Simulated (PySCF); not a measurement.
# UBHLYP/aug-cc-pVTZ run of OH (SMILES [OH])

What is the vertical electron affinity of OH at UBHLYP/aug-cc-pVTZ? The job is set up through a Python script.

Program for the calculation: PySCF 2.14.0.

2 further runs of the same task are left out: 2 set aside as unsound or not needed.

**Experimental background.**

The best established values for the free radical concern the A ²Σ⁺–X ²Π transition. Comb-referenced laser-induced fluorescence on a cold molecular beam puts the v = 0 origin of A at 971954529.2 MHz for ¹⁶OH and at 973940524.8 MHz for ¹⁶OD, the latter with errors of 0.021 and 0.062 MHz [1]. These are origins of an effective Hamiltonian written in N². The stretch is softer in A than in X, so zero-point energy lowers the origin by roughly 280 cm⁻¹ in OH and 200 cm⁻¹ in OD relative to the difference between the potential minima.

For OD, a fit to earlier term values gives 32528.873 cm⁻¹, counted from the lowest X level [2]. This is about 42 cm⁻¹ above the beam value because the zero of energy differs.

The rotational constants of A (v = 0) are 508601.5809 ± 0.0053 MHz for OH and 271124.841 ± 0.013 MHz for OD [1]. For X (v = 0), a global fit from earlier work gives 555661.4693 and 296158.6891 MHz [1], while another set based on earlier data has 18.5504 and 9.8831 cm⁻¹ [2]. The two OH values differ by about 0.016 cm⁻¹, probably through the form of the Hamiltonian. The spin-orbit constant of X in OH, also from earlier data, is −139.0746 cm⁻¹ [2].

Hyperfine constants of A (v = 0) come from fits that join the beam lines to earlier splittings. For the proton, b_F is 772.077 ± 0.026 MHz and c is 161.732 ± 0.068 MHz; for the deuteron they are 118.468 ± 0.020 and 24.863 ± 0.056 MHz, with eQq₀ = 0.277 ± 0.026 MHz [1]. The ratios of H to D, near 6.5, are those expected from the nuclear moments.

The D ²Σ⁻ state was measured by vacuum-ultraviolet Fourier-transform absorption in discharges through water vapour and helium. Counted from the lowest X level, its v = 0 and v = 1 origins are 81798.3457 ± 0.0084 and 84361.745 ± 0.033 cm⁻¹ in OH, and 81904.8700 ± 0.0092 and 83813.5024 ± 0.0059 cm⁻¹ in OD [2]. The vibrational intervals are thus 2563.40 and 1908.63 cm⁻¹. In OD, B is 8.22893 ± 0.00045 cm⁻¹ for v = 0 and 8.0568 ± 0.0059 cm⁻¹ for v = 1 [2].

Matrix values are less direct. The OH stretch lies at 3548.5 cm⁻¹ in irradiated, carbon-doped solid argon at 10 K [4]. A harmonic frequency for the free radical should be roughly 190 cm⁻¹ higher, mostly through anharmonicity, with some 20 cm⁻¹ due to the matrix. In solid neon at 7 K, OH from photolysed trace water shows sharp lines at 308 and 283 nm [3], which match the 0–0 and 1–0 bands of A–X.

The most doubtful value for structural comparison is B = 15.201 ± 0.014 cm⁻¹ for D (v = 0) in OH, a locally perturbed level fitted with higher-order terms [2]. It is about two per cent below what mass scaling from OD gives.

Sources

[1] "Precision spectra of $A\, ^2\Sigma^+,v'=0 \leftarrow X\, ^2\Pi_{3/2},v''=0,J''=3/2$ transitions in $^{16}$OH and $^{16}$OD" (2018, arXiv:1805.10194)
[2] "High-resolution one-photon absorption spectroscopy of the $D\,{}^2\Sigma^- \leftarrow X\,{}^2\Pi$ system of radical OH and OD" (2017, arXiv:1709.02509)
[3] "Can neutral and ionized PAHs be carriers of the UV extinction bump and the diffuse interstellar bands?" (2011, arXiv:1108.2972)
[4] "Laboratory experiments on the low temperature formation of carbonaceous grains in the ISM" (2017, arXiv:1710.08445)

This is context; the session makes no direct comparison.

## 1. Starting point

OH has 2 atoms, charge 0, and is taken as a doublet. SMILES: `[OH]`. The shape is that of a PBE0-D4/def2-TZVP optimisation.

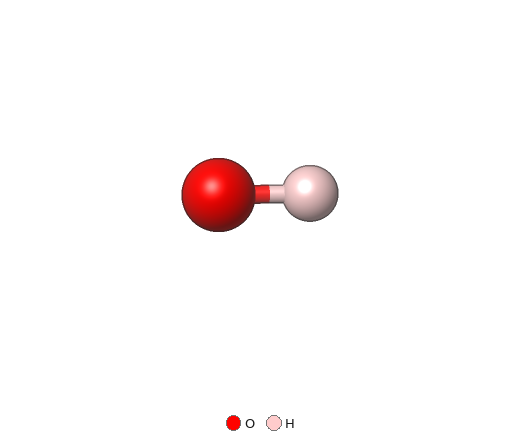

The structure, seen from a chosen angle (oxygen red, hydrogen pink).

## 2. The energy at UBHLYP/aug-cc-pVTZ

mol.xyz reads:

```xyz
2
HO
O      0.415880    -0.133150     0.214550
H     -0.415880     0.133150    -0.214550
```

calc.py reads:

```python
# [OH]
from pyscf import gto, dft

system = gto.M(
    atom='mol.xyz',
    max_memory=1860,
    spin=1,
    basis='aug-cc-pvtz',
    verbose=3,
)

mf = dft.UKS(system)
mf.xc = 'bhandhlyp'
mf.conv_tol = 1e-10
mf.grids.level = 5
mf.kernel()
if not mf.converged:
    mf = mf.newton().run(mf.mo_coeff, mf.mo_occ)

etot = mf.e_tot
print(f'total energy: {etot:.8f} hartree')
```

The run is started by

```sh
OMP_NUM_THREADS=1 python calc.py
```

The program printed:

```text
WARN: HOMO -0.417403743228011 >= LUMO -0.417403743228009

converged SCF energy = -75.7357970144437  <S^2> = 0.75349415  2S+1 = 2.0034911
total energy: -75.73579701 hartree
```

Wall time 5.1 s (1 thread of Arm Neoverse V2, shared host); peak memory 0.32 GiB.

## 3. The singlet anion at the same level

calc.py reads:

```python
from pyscf import gto, dft

mol = gto.M(
    atom='O 0.415880 -0.133150 0.214550; H -0.415880 0.133150 -0.214550',
    basis='aug-cc-pvtz',
    charge=-1,
    verbose=4,
    spin=0,
    max_memory=1860,
)

calc0 = dft.RKS(mol, xc='bhandhlyp')
calc0.conv_tol = 1e-10
calc0.grids.level = 5
calc0.kernel()
if not calc0.converged:
    calc0 = calc0.newton().run(calc0.mo_coeff, calc0.mo_occ)

e_final = calc0.e_tot
print(f'total energy: {e_final:.8f} hartree')
```

The run is started by

```sh
OMP_NUM_THREADS=1 python calc.py
```

The program printed:

```text
PySCF version 2.14.0

[INPUT] num. atoms = 2
[INPUT] num. electrons = 10
[INPUT] charge = -1
[INPUT] spin (= nelec alpha-beta = 2S) = 0
[INPUT] symmetry False subgroup None
[INPUT] Mole.unit = angstrom
[INPUT] Symbol           X                Y                Z      unit          X                Y                Z       unit  Magmom
[INPUT]  1 O      0.415880000000  -0.133150000000   0.214550000000 AA    0.785899300684  -0.251617033486   0.405440740025 Bohr   0.0
[INPUT]  2 H     -0.415880000000   0.133150000000  -0.214550000000 AA   -0.785899300684   0.251617033486  -0.405440740025 Bohr   0.0

nuclear repulsion = 4.35057424174363
number of shells = 22
number of NR pGTOs = 83
number of NR cGTOs = 69
basis = aug-cc-pvtz
ecp = {}

******** <class 'pyscf.dft.rks.RKS'> ********
method = RKS
initial guess = minao
damping factor = 0
level_shift factor = 0
DIIS = <class 'pyscf.scf.diis.CDIIS'>
diis_start_cycle = 1
diis_space = 8
diis_damp = 0
SCF conv_tol = 1e-10
SCF conv_tol_grad = None
SCF max_cycles = 50
direct_scf = True
direct_scf_tol = 1e-13
XC library pyscf.dft.libxc version 7.0.0
    S. Lehtola, C. Steigemann, M. J.T. Oliveira, and M. A.L. Marques.,  SoftwareX 7, 1–5 (2018)
XC functionals = bhandhlyp
    Defined through Gaussian implementation.
radial grids:
    Treutler-Ahlrichs [JCP 102, 346 (1995); DOI:10.1063/1.469408] (M4) radial grids

becke partition: Becke, JCP 88, 2547 (1988); DOI:10.1063/1.454033
pruning grids: <function nwchem_prune>
grids dens level: 5
symmetrized grids: False
atomic radii adjust function: <function treutler_atomic_radii_adjust>
small_rho_cutoff = 0
Set gradient conv threshold to 1e-05
Initial guess from minao.
tot grids = 66520
init E= -75.5241596462334
  HOMO = -0.417403743228011  LUMO = -0.00555742101078494  gap/eV = 11.20691
cycle= 1 E= -75.5859684687835  delta_E= -0.0618  |g|= 0.952  |ddm|= 0.687

WARN: HOMO 0.213470095820355 == LUMO 0.213470096239045

cycle= 2 E= -73.5181520848666  delta_E= 2.07  |g|=  2.5  |ddm|= 47.9
  HOMO = -0.0976856871001477  LUMO = 0.125403878292953  gap/eV = 6.07058
cycle= 3 E= -75.7558467393712  delta_E= -2.24  |g|= 0.314  |ddm|= 47.9
  HOMO = -0.0186079883640186  LUMO = 0.152525049164069  gap/eV = 4.65677
cycle= 4 E= -75.7824938142334  delta_E= -0.0266  |g|= 0.0456  |ddm|= 0.208
  HOMO = -0.018924869784795  LUMO = 0.155868661724256  gap/eV = 4.75637
cycle= 5 E= -75.7830968661917  delta_E= -0.000603  |g|= 0.00786  |ddm|= 0.0422
  HOMO = -0.0210137552614445  LUMO = 0.156276567438971  gap/eV = 4.82432
cycle= 6 E= -75.7831109322974  delta_E= -1.41e-05  |g|= 0.0036  |ddm|= 0.00937
  HOMO = -0.0218364980246067  LUMO = 0.156137359799466  gap/eV = 4.84292
cycle= 7 E= -75.7831132469568  delta_E= -2.31e-06  |g|= 0.00133  |ddm|= 0.00204
  HOMO = -0.0221379690579712  LUMO = 0.156089462860285  gap/eV = 4.84982
cycle= 8 E= -75.7831136075061  delta_E= -3.61e-07  |g|= 0.000279  |ddm|= 0.000654
  HOMO = -0.0222171712149982  LUMO = 0.156077459123503  gap/eV = 4.85164
cycle= 9 E= -75.7831136256227  delta_E= -1.81e-08  |g|= 1.3e-05  |ddm|= 0.000187
  HOMO = -0.0222209293229556  LUMO = 0.156077239022748  gap/eV = 4.85174
cycle= 10 E= -75.7831136257147  delta_E= -9.2e-11  |g|= 1.87e-06  |ddm|= 2.2e-05
  HOMO = -0.0222220865382428  LUMO = 0.156077108402387  gap/eV = 4.85177
Extra cycle  E= -75.7831136257144  delta_E= 3.13e-13  |g|= 3e-06  |ddm|= 3.21e-06
converged SCF energy = -75.7831136257144
total energy: -75.78311363 hartree
```

Wall time 2.7 s (1 thread of Arm Neoverse V2, shared host); peak memory 0.31 GiB.

## 4. Summary of results

At UBHLYP/aug-cc-pVTZ:

```
                                                            quantity         value
                                            doublet OH: total energy  -75.73580 Eh
                                           doublet OH: dipole moment        1.70 D
                      doublet OH: HOMO energy (highest over α and β)     -11.11 eV
                       doublet OH: LUMO energy (lowest over α and β)      -2.51 eV
                                                    doublet OH: ⟨S²⟩         0.753
                                         singlet anion: total energy  -75.78311 Eh
                                          singlet anion: HOMO energy      -0.60 eV
                                          singlet anion: LUMO energy       4.25 eV
singlet anion: HOMO–LUMO gap (to an unbound level, set by the basis)       4.85 eV
                   vertical electron affinity (to the singlet anion)      1.288 eV
```

In words: At fixed nuclei the extra electron is bound by 1.29 eV (30 kcal/mol).
